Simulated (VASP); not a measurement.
# How the atoms sit in TiNCl

TiNCl (space group Pmmn, No. 59); a = 3.235 Å, b = 3.926 Å and c = 8.132 Å. This is the relaxed structure, by PBEsol in VASP.

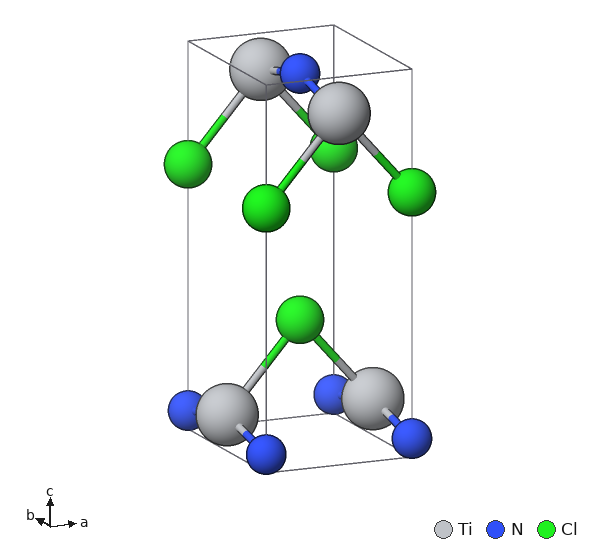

The picture shows more atoms than one cell owns: a corner is shared by eight cells, an edge by four and a face by two. That gives:

| element | place | drawn | share of each | atoms |
| --- | --- | --- | --- | --- |
| Ti | on a face | 4 | 1/2 | 2 |
| N | on an edge | 4 | 1/4 | 1 |
| N | inside | 1 | 1 | 1 |
| Cl | on an edge | 4 | 1/4 | 1 |
| Cl | inside | 1 | 1 | 1 |

So the cell holds 2 Ti, 2 N and 2 Cl, which is two formula units of TiNCl.

Its volume is 103.27 Å³ and the atoms in it weigh 194.65 u, so the density is 194.65 × 1.6605 / 103.27 = 3.13 g/cm³.

Run time: 18 min on 4 MPI ranks of Intel Xeon Platinum 8259CL at 2.50GHz (Skylake/Cascade Lake), shared host (VASP, cell relaxation, PBEsol, TiNCl, 6 atoms, k-mesh 10×8×4, cutoff 520 eV).
